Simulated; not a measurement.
# LaAl3: a trial structure relaxed, part 2 of 2

Where does this trial cell of LaAl3 go when cell and atoms are let free?

DFT PBE, scalar-relativistic, plane waves, PAW. Earlier steps stand in the parts before.

## Step 4: Relaxation on the finer mesh

The end of the coarse run is made exact in the group found at a tolerance of 0.06 Å and reduced to its primitive cell.

Input file input.yaml:

```yaml
crystal:
  lattice:
    - [0.0, 3.5198851634, 3.5198851634]
    - [3.5198851634, 0.0, 3.5198851634]
    - [3.5198851634, 3.5198851634, 0.0]
  atoms:
    - { symbol: La, position: [0.0, 0.0, 0.0] }
    - { symbol: Al, position: [0.75, 0.75, 0.75] }
    - { symbol: Al, position: [0.5, 0.5, 0.5] }
    - { symbol: Al, position: [0.25, 0.25, 0.25] }
basis:
  ecutwfc: 420
kpoints:
  mp_grid: { grid: [12, 12, 12] }
hamiltonian:
  xc: pbe
scf:
  occupations: { method: gaussian, width: 0.1 }
output:
  forces: true
  stress: true
  eigenvalues: true
  write_density: true
  write_potential: true
  elf: true
  volumetric_format: npy
relax:
  adjacent_minimum: "off"
  f_tol: 0.01
  max_steps: 80
  cell: { stress_tol: 0.05 }
```

Launch:

```sh
$ dft run input.yaml --threads 1 --pin off --max-ram 2048MiB --backend cpu --events-out ev --progress --plain --runs-dir out
```

Log:

```text
Warning: RAYON_NUM_THREADS=1 ignored (pool sized by the plan → 1); use --threads N
Engine: dft, aarch64-unknown-linux-gnu
Pseudopotentials: kind: paw
Pseudopotential: La, paw, valence charge 11, recommended cutoff 420 eV (normal), La.paw
Pseudopotential: Al, paw, valence charge 3, recommended cutoff 420 eV (normal), Al.paw
Functional definition: PBE
  parameter kappa = 0.804
  parameter beta = 0.06672455060314922
  exchange = pbe_x(kappa = kappa, mu = beta*pi^2/3)
  correlation = pbe_c(beta = beta)
Crystal: 4 atoms, lattice volume = 87.220 Å³
Basis set: ecut = 420 eV, 1687 PW (Γ), exchange–correlation on 72×72×72 points (8 copies of the dense FFT grid, shifted against one another)
Bands: 14, of which v1, the nominal top of the filled ones, is band 10 counted from 1 (9 counted from 0)
Symmetry: 48 space group operations
Space group: Fm-3m (ITA 225), of the structure as read, at distance tolerance 4.4e-5 Å
k-points: 72 of 1728
Non-local potential: La, projectors of the file, l = 0: 3, l = 1: 2, l = 2: 2, l = 3: 3
Non-local potential: Al, projectors of the file, l = 0: 2, l = 1: 2, l = 2: 1
PAW form: soft (Blöchl's): semilocal exchange-correlation on the pseudo side does not see the compensation charge
PAW one-centre angular grid: La, 590 points (default); XC on 64 Gauss nodes
PAW one-centre angular grid: Al, 110 points (default); XC on 64 Gauss nodes
Initial density: superposition of atomic densities (neutral atoms: chi_scale 0, normalization atom), corrected by the library's trained network
Initial wavefunctions: pseudopotential atomic-orbital guess
Functional: x = pbe(κ = 0.804, μ = 0.2195149727645171), c = pbe(β = 0.06672455060314922)
SCF iter   1: F=—  HF=-7863.117739 eV  |F-HF|=—  |Δ(HF+E_count)|=         —  Δρ=3.26e-3  dr2=9.50e-3  ethr=1.77e-3  ⟨swp⟩=5.4  Hψ=12525  notcnv=0
automatic band count: the SCF goes on with 18 bands, as 14 were too few: the levels above may hold too much charge
preconditioner: auto → Kerker (q_TF=auto, 2.134 Å⁻¹)  [metal: Δε(μ)=0.020 eV  Ē_g=9.466 eV  σ=0.100 eV  W_gap=0.11  n_scr=14 (ndim 8)  ℏωp=16.9 eV  f_vac=0.000  D(μ)=1.91/eV (n_scr^D=14)]
SCF iter   2: F=—  HF=-7863.114918 eV  |F-HF|=—  |Δ(HF+E_count)|=   2.82e-3  Δρ=1.64e-3  dr2=3.11e-3  ethr=4.75e-5  ⟨swp⟩=2.2  Hψ=2660  notcnv=0  defer=197
SCF iter   3: F=—  HF=-7863.114021 eV  |F-HF|=—  |Δ(HF+E_count)|=   8.97e-4  Δρ=2.24e-4  dr2=5.50e-5  ethr=1.55e-5  ⟨swp⟩=2.1  Hψ=1839  notcnv=0  defer=197
SCF iter   4: F=—  HF=-7863.113985 eV  |F-HF|=—  |Δ(HF+E_count)|=   3.58e-5  Δρ=4.90e-5  dr2=2.08e-6  ethr=2.75e-7  ⟨swp⟩=2.4  Hψ=1765  notcnv=0  defer=197
iter 5 did not close the SCF: its close was put off for the readings that it lacked (scf_convergence_deferred on its scf_iter line)
SCF iter   5: F=-7863.113985 eV  HF=-7863.113985 eV  |F-HF|=2.72e-9  |Δ(HF+E_count)|=   1.75e-7  Δρ=7.89e-6  dr2=3.99e-8  ethr=1.04e-8  ⟨swp⟩=2.6  Hψ=1739  notcnv=0  defer=197
SCF iter   6: F=-7863.113985 eV  HF=-7863.113985 eV  |F-HF|=1.09e-10  |Δ(HF+E_count)|=   1.27e-8  Δρ=1.28e-6  dr2=1.17e-9  ethr=2.00e-10  ⟨swp⟩=10.1  Hψ=8260  notcnv=0
SCF 1 converged in 6 iterations: F = -7863.113985 eV  dr2 = 1.17e-9
relax step   1: F+E_penalty+E_count = -7863.11398521 eV  Δ(F+E_penalty+E_count) = +0.000e0 eV  max|allowed force component| = 3.903e-18 eV/Å  Δτ_max = 0.0000 Å  P = -0.576 GPa  Ω = 87.220 Å³  (6 SCF iters, dr2 threshold 1.00e-7 eV, accepted)
Crystal: 4 atoms, lattice volume = 86.029 Å³
Bands: 18, of which v1, the nominal top of the filled ones, is band 10 counted from 1 (9 counted from 0)
Initial density: handed on by an earlier stage of this run
Initial wavefunctions: those handed on with the density
iter 1 solved again at ethr=9.72e-7 eV; its pass at ethr=3.10e-3 eV (dr2=1.94e-4 eV) is discarded
SCF iter   1: F=—  HF=-7863.115795 eV  |F-HF|=—  |Δ(HF+E_count)|=         —  Δρ=4.04e-4  dr2=2.28e-4  ethr=9.72e-7  ⟨swp⟩=2.4  Hψ=8515  notcnv=0
preconditioner: auto → Kerker (q_TF=auto, 2.139 Å⁻¹)  [metal: Δε(μ)=0.030 eV  Ē_g=9.529 eV  σ=0.100 eV  W_gap=0.16  n_scr=14 (ndim 8)  ℏωp=17.0 eV  f_vac=0.000  D(μ)=1.94/eV (n_scr^D=14)]
SCF iter   2: F=—  HF=-7863.115701 eV  |F-HF|=—  |Δ(HF+E_count)|=   9.42e-5  Δρ=2.60e-4  dr2=8.69e-5  ethr=9.72e-7  ⟨swp⟩=1.0  Hψ=1300  notcnv=0
SCF iter   3: F=—  HF=-7863.115661 eV  |F-HF|=—  |Δ(HF+E_count)|=   4.04e-5  Δρ=4.32e-5  dr2=2.48e-6  ethr=4.35e-7  ⟨swp⟩=2.5  Hψ=1755  notcnv=0
SCF iter   4: F=-7863.115660 eV  HF=-7863.115660 eV  |F-HF|=9.66e-8  |Δ(HF+E_count)|=   6.53e-7  Δρ=1.43e-5  dr2=1.75e-7  ethr=2.00e-9  ⟨swp⟩=9.9  Hψ=8836  notcnv=0
SCF 2 converged in 4 iterations: F = -7863.115660 eV  dr2 = 1.75e-7
  Residual-converged pass: ⟨swp⟩=1.1  Hψ=1588  notcnv=0  max |occ|·‖R‖ = 7.0e-9 eV (tolerance 1.0e-8 eV)  dr2=1.75e-7  dr2_onsite=2.87e-8  max |Δocc| = 4.4e-10
relax step   2: F+E_penalty+E_count = -7863.11565976 eV  Δ(F+E_penalty+E_count) = -1.675e-3 eV  max|allowed force component| = 1.634e-17 eV/Å  Δτ_max = 0.0000 Å  P = +0.199 GPa  Ω = 86.029 Å³  energy of the carried Pulay correction = +2.368e-4 eV  (4 SCF iters, dr2 threshold 4.00e-7 eV, accepted)
Crystal: 4 atoms, lattice volume = 86.331 Å³
iter 1 solved again at ethr=5.65e-8 eV; its pass at ethr=3.10e-3 eV (dr2=1.13e-5 eV) is discarded
SCF iter   1: F=—  HF=-7863.115814 eV  |F-HF|=—  |Δ(HF+E_count)|=         —  Δρ=1.02e-4  dr2=1.38e-5  ethr=5.65e-8  ⟨swp⟩=2.8  Hψ=8526  notcnv=0
preconditioner: auto → Kerker (q_TF=auto, 2.138 Å⁻¹)  [metal: Δε(μ)=0.006 eV  Ē_g=9.520 eV  σ=0.100 eV  W_gap=0.03  n_scr=14 (ndim 8)  ℏωp=17.0 eV  f_vac=0.000  D(μ)=1.93/eV (n_scr^D=14)]
SCF iter   2: F=—  HF=-7863.115786 eV  |F-HF|=—  |Δ(HF+E_count)|=   2.86e-5  Δρ=6.52e-5  dr2=5.27e-6  ethr=5.65e-8  ⟨swp⟩=1.0  Hψ=1308  notcnv=0
SCF iter   3: F=—  HF=-7863.115783 eV  |F-HF|=—  |Δ(HF+E_count)|=   2.41e-6  Δρ=1.04e-5  dr2=1.51e-7  ethr=2.63e-8  ⟨swp⟩=2.5  Hψ=1790  notcnv=0
SCF iter   4: F=-7863.115783 eV  HF=-7863.115783 eV  |F-HF|=5.84e-9  |Δ(HF+E_count)|=   3.62e-8  Δρ=3.40e-6  dr2=1.02e-8  ethr=4.94e-10  ⟨swp⟩=8.0  Hψ=7697  notcnv=0
SCF 3 converged in 4 iterations: F = -7863.115783 eV  dr2 = 1.02e-8
relax step   3: F+E_penalty+E_count = -7863.11578313 eV  Δ(F+E_penalty+E_count) = -1.234e-4 eV  max|allowed force component| = 3.267e-17 eV/Å  Δτ_max = 0.0000 Å  P = -0.003 GPa  Ω = 86.331 Å³  energy of the carried Pulay correction = +1.764e-4 eV  (4 SCF iters, dr2 threshold 9.87e-8 eV, accepted)
Initial wavefunctions: pseudopotential atomic-orbital guess (no wavefunctions were taken with the density)
iter 1 solved again at ethr=2.25e-8 eV; its pass at ethr=3.10e-3 eV (dr2=4.51e-6 eV) is discarded
SCF iter   1: F=—  HF=-7863.115642 eV  |F-HF|=—  |Δ(HF+E_count)|=         —  Δρ=5.87e-6  dr2=7.93e-9  ethr=2.25e-8  ⟨swp⟩=3.2  Hψ=10560  notcnv=0
SCF iter   2: F=—  HF=-7863.115618 eV  |F-HF|=—  |Δ(HF+E_count)|=   2.47e-5  Δρ=3.40e-6  dr2=4.30e-9  ethr=3.97e-11  ⟨swp⟩=2.0  Hψ=1992  notcnv=0
SCF iter   3: F=—  HF=-7863.115618 eV  |F-HF|=—  |Δ(HF+E_count)|=   8.31e-9  Δρ=4.20e-7  dr2=1.89e-10  ethr=2.15e-11  ⟨swp⟩=2.2  Hψ=1731  notcnv=0
SCF iter   4: F=-7863.115618 eV  HF=-7863.115618 eV  |F-HF|=2.55e-11  |Δ(HF+E_count)|=  1.13e-10  Δρ=1.78e-7  dr2=7.42e-12  ethr=1.00e-12  ⟨swp⟩=6.3  Hψ=5391  notcnv=0
SCF 4 converged in 4 iterations: F = -7863.115618 eV  dr2 = 7.42e-12
relax step   4: F+E_penalty+E_count = -7863.11561775 eV  Δ(F+E_penalty+E_count) = +1.654e-4 eV  max|allowed force component| = 3.151e-17 eV/Å  Δτ_max = 0.0000 Å  P = -0.006 GPa  Ω = 86.331 Å³  stress off target by 5.89e-3 GPa  SCF on the basis re-selected at this cell (its energy is not comparable with the rows above)  (4 SCF iters)
basis re-selected at this cell: Δ(F+E_penalty+E_count) = +1.654e-4 eV, ΔP = -0.003 GPa vs the last step (what re-selecting the basis moved, of the pressure what is left beyond the Pulay correction that the steps carried, after the strain that the cell walked since its last selection, with what the two solves' SCF thresholds leave and, on support functions, any second-order correction that the steps lacked; it is no measure of the basis error at this ecutwfc). This SCF's stress stands 5.89e-3 GPa from its target on what of the cell is left free (relax.cell.stress_tol is 5.00e-2 GPa) and its largest allowed force component is 3.15e-17 eV/Å (relax.f_tol is 1.00e-2 eV/Å): within both
SCF converged after 4 iterations
Free energy (F): -7863.115618 eV
Harris-Foulkes:  -7863.115618 eV  (|F-HF|=2.55e-11)
Internal energy: -7863.105960 eV  (E = F + TS)
E sigma→0 (E₀):  -7863.110789 eV
Entropy (-TS):   -0.009658 eV (-2.415 meV/atom)
Fermi energy:    9.318248 eV
--- Per-component energies (eV) ---
  E_band       = -18.775571
  E_kinetic    = 258.491071
  E_local      = -392.572673  (includes V_loc(G=0)·N_el)
  E_nonlocal   = 128.956022
  E_hartree    = 147.372291
  E_xc         = -257.307637
  E_vxc        = -232.909244  (∫ρ·V_xc dr)
  E_paw        = -6819.486177  (= ΣΔE_a)
  E_vpaw       = -75.485288  (= ΣTr[D̂ρ^β])
  E_aug_tail   = -0.000006  (compensation charges beyond the density's cutoff)
  E_ewald      = -928.558850
  E_smearing   = -0.009658  (= −TS)
  E_closure    = 0.000000  (closes the sum)
  Σ components = -7863.115618   (vs F -7863.115618, Δ=0.00e0)
--- Forces (eV/Å), atoms counted from 1 ---
  atom   1  La     0.00000000     0.00000000     0.00000000
  atom   2  Al     0.00000000     0.00000000     0.00000000
  atom   3  Al     0.00000000    -0.00000000     0.00000000
  atom   4  Al     0.00000000    -0.00000000    -0.00000000
  max |Σ_I F_I| component: 9.25e-18 eV/Å
--- Stress (GPa, compression-positive) ---
       -0.005895      -0.000000      -0.000000
       -0.000000      -0.005895      -0.000000
       -0.000000      -0.000000      -0.005895
  P = ⅓ Tr σ = -0.0059 GPa (-0.059 kbar)
--- Band table (eV; the first three rows and the last of 72) ---
  k-point 0: bands = ["-23.1459", "-7.0480", "-7.0480", "-7.0480", "0.6242", "6.8064", "6.8064", "6.8064", "7.4971", "9.0096", "9.0096", "9.0096", "9.4997", "9.4997", "10.2932", "11.7504", "11.7504", "11.7504"]
  k-point 1: bands = ["-23.1453", "-7.0648", "-7.0499", "-7.0499", "0.7113", "6.2973", "6.8329", "6.8329", "7.9559", "8.6557", "8.6557", "8.7709", "9.9763", "9.9763", "10.7699", "11.7444", "11.7444", "11.7512"]
  k-point 2: bands = ["-23.1437", "-7.1097", "-7.0550", "-7.0550", "0.9632", "5.5951", "6.8698", "6.8698", "7.9094", "8.3429", "8.3429", "9.1773", "10.6569", "10.6569", "11.5206", "11.7148", "11.7148", "11.7533"]
  k-point 71: bands = ["-23.1341", "-7.1967", "-7.1967", "-7.1283", "3.4896", "4.1763", "4.1763", "5.8178", "8.5554", "8.5554", "10.3783", "10.4216", "11.2448", "11.3050", "11.4319", "11.4319", "11.7139", "11.7139"]
--- Relaxed structure (3 steps of the walk, 3 accepted, 1 SCFs on fresh bases) ---
  F+E_penalty+E_count = -7863.11561775 eV   max|allowed force component| = 3.151e-17 eV/Å   (the final SCF, on the basis selected at the relaxed cell)
  cell:  # Å, volume = 86.3311 Å³
    - [2.0381488131582358e-34, 3.507887968434481, 3.507887968434481]
    - [3.507887968434481, 1.3693812338406897e-34, 3.507887968434481]
    - [3.507887968434481, 3.507887968434481, 7.324597297287411e-35]
  atoms:
    - { symbol: La, position: [-7.980709321185941e-35, 9.430532986296771e-35, 5.329526857405263e-35] }
    - { symbol: Al, position: [0.7500000000000001, 0.7500000000000001, 0.7500000000000001] }
    - { symbol: Al, position: [0.5, 0.5, 0.5] }
    - { symbol: Al, position: [0.25, 0.25, 0.25] }
```

Run time: 27 s. Hardware: 1 thread of Arm Neoverse V2, shared host; peak memory 0.43 GiB.

Step by step:

| step | E - E(step 1) (eV/cell) | largest force component (eV/Å) | pressure (GPa) | volume (Å³) |
| --- | --- | --- | --- | --- |
| 1 | 0.0000 | 0.0000 | -0.58 | 87.22 |
| 2 | -0.0017 | 0.0000 | 0.20 | 86.03 |
| 3 | -0.0018 | 0.0000 | 0.00 | 86.33 |
| 4 | -0.0016 | 0.0000 | -0.01 | 86.33 |

Step 1 is the start. Step 4 repeats the geometry before it on a plane-wave basis chosen anew for that cell, so its energy need not be comparable with the rows above.

Lengths and angles in the start's conventional setting:

|  | before | after | change |
| --- | --- | --- | --- |
| a (Å) | 7.040 | 7.016 | -0.3 % |
| b (Å) | 7.040 | 7.016 | -0.3 % |
| c (Å) | 7.040 | 7.016 | -0.3 % |
| volume (Å³/atom) | 21.80 | 21.58 | -1.0 % |
| shortest distance (Å) | 3.048 | 3.038 | -0.3 % |
| space group (0.01 Å) | Fm-3m | Fm-3m | same |

The run keeps the 48 symmetry operations of the start, so it could not have lowered the symmetry.

Axes a, b and c in the maps are those of this run's conventional cell (a, b, c = 7.016, 7.016, 7.016 Å).

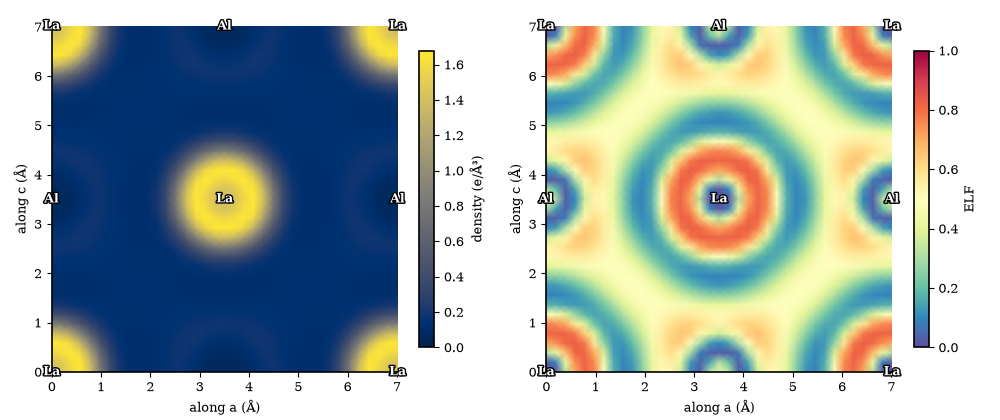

Density (left) and ELF (right) in a lattice plane of the grid's cell (edges 7.02 and 7.02 Å, at 0.000 of the third edge), which holds La and Al. Only atoms in the plane are labelled. Both are smooth fields of the valence electrons: close to the nuclei they are not physical.

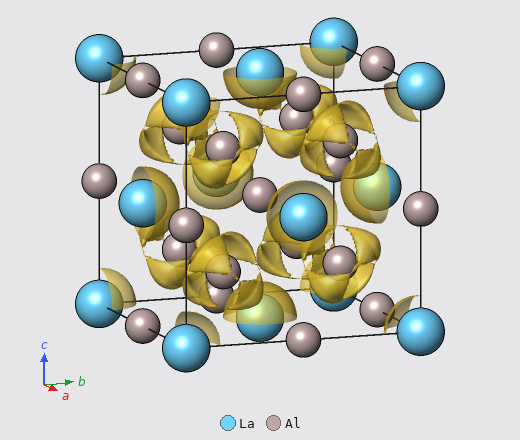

Surface of ELF = 0.71, drawn in one cell.

The highest ELF values outside the cores: 0.77 on the Al–Al line, 1.0 Å from Al.

## Step 5: A run with other settings

Input file input.yaml:

```yaml
crystal:
  lattice:
    - [0.0, 3.5078879684, 3.5078879684]
    - [3.5078879684, 0.0, 3.5078879684]
    - [3.5078879684, 3.5078879684, 0.0]
  atoms:
    - { symbol: La, position: [0.0, 0.0, 0.0] }
    - { symbol: Al, position: [0.75, 0.75, 0.75] }
    - { symbol: Al, position: [0.5, 0.5, 0.5] }
    - { symbol: Al, position: [0.25, 0.25, 0.25] }
basis:
  ecutwfc: 420
kpoints:
  mp_grid: { grid: [12, 12, 12] }
hamiltonian:
  xc: pbe
scf:
  max_iter: 75
output:
  forces: true
  eigenvalues: true
  stress: true
```

Launch:

```sh
$ dft run input.yaml --threads 1 --pin off --max-ram 2048MiB --backend cpu --events-out ev --progress --plain --runs-dir out
```

Log:

```text
Error: YAML parse error: `scf.occupations.method` is required: fixed only where the cell keeps a band gap throughout the run, explicit beside scf.occupations.values (under evaluate: without them), else a smearing such as fermi_dirac (scf.occupations.width is optional; its entry in the input reference gives the default)
```

It took 0.02 s on 1 thread of Arm Neoverse V2, shared host; peak memory 0.022 GiB.

## Step 6: Why it ended so

The run ended at the input check. It says: «`scf.occupations.method` is required: fixed only where the cell keeps a band gap throughout the run, explicit beside scf.occupations.values (under evaluate: without them) ...»

In the input, scf.occupations.method is missing; scf.occupations.width is missing. A block that this kind of run needs isn't there.

Fix: set scf.occupations.method to gaussian and scf.occupations.width to 0.1.

## Step 7: What came out

What follows sums up all 2 parts. Changes of volume or cell count from the first structure of part 1.

```
                              quantity                                                                      value
symmetry at the end (tolerance 0.05 Å)                                                space group Fm-3m (No. 225)
                     conventional cell  a = 7.016 Å, b = 7.016 Å, c = 7.016 Å, α = 90.00°, β = 90.00°, γ = 90.00°
                                volume                                                              21.58 Å³/atom
              energy over the elements                                                              -0.13 eV/atom
                       gap on the mesh                                                               none (metal)
```

**Reading.** The space group Fm-3m (No. 225) is kept, and the volume per atom shrinks by 11.5 % from the first guess. It lies below the elements, which doesn't yet make it stable: competing phases were not computed in this session. No finished test with a distortion of lower symmetry is shown, so the end may be a saddle point. Spin-orbit coupling is left out for La.
